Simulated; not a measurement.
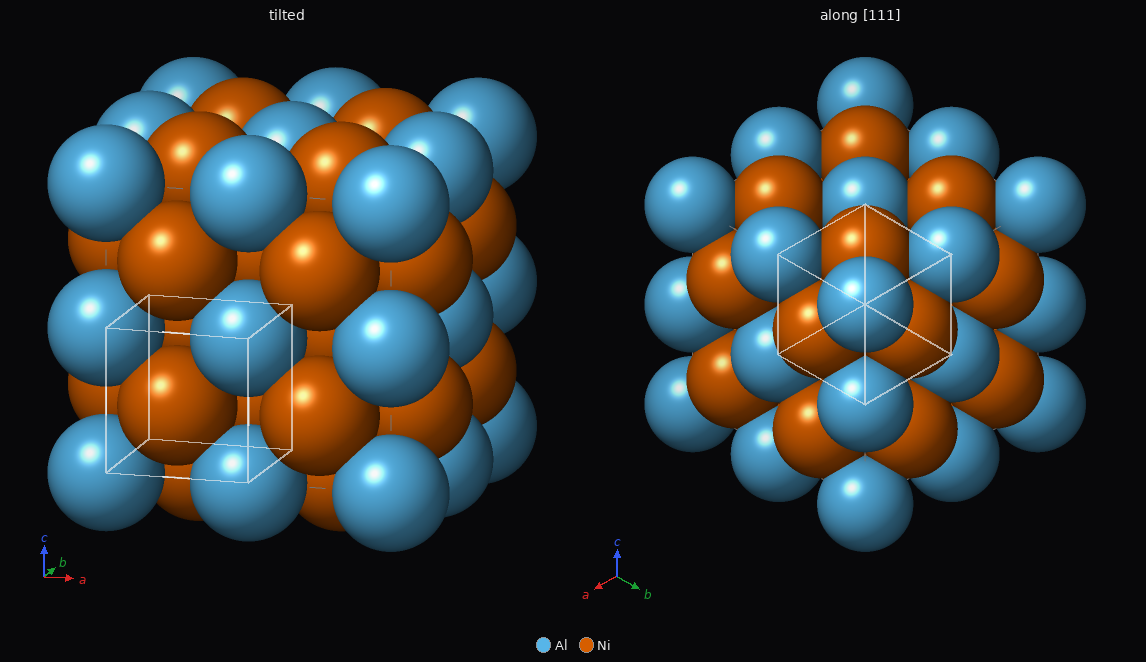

Structure drawing (space-filling), viewed slightly off an axis and along [111]. A block of 2×2×2 cells is shown, with one conventional unit cell in solid outline. Cell: a = 3.067 Å, b = 3.067 Å, c = 3.067 Å, α = 90.00°, β = 90.00°, γ = 90.00°.

Its composition is AlNi₃. It is primitive cubic, space group Pm-3m (No. 221). The arrangement is known as Cu₃Au (L1₂) type. Atoms per cell: 4 (1 Al, 3 Ni). Around each Al lie twelve Ni in a cuboctahedral arrangement at about 2.2 Å. Around each Ni lie eight Ni and four Al in a cuboctahedral arrangement (about 2.2 Å to Ni, 2.2 Å to Al).

The structure was taken from a structure listed in the Materials Project. The cell was then strained or its atoms displaced on purpose. It was run through an electronic-structure code as a DFT input.

At this level of theory the run's own cell isn't at rest (compressed, at 229 GPa), so its distances can differ from those at equilibrium, the more so the softer the solid.

Run time: the run behind this (4 atoms in its input) took 9.7 s of wall time on 2 threads of Intel Xeon Platinum 8375C (Ice Lake), with a peak memory of 0.47 GiB. The host was shared with other jobs. The program was a development build.
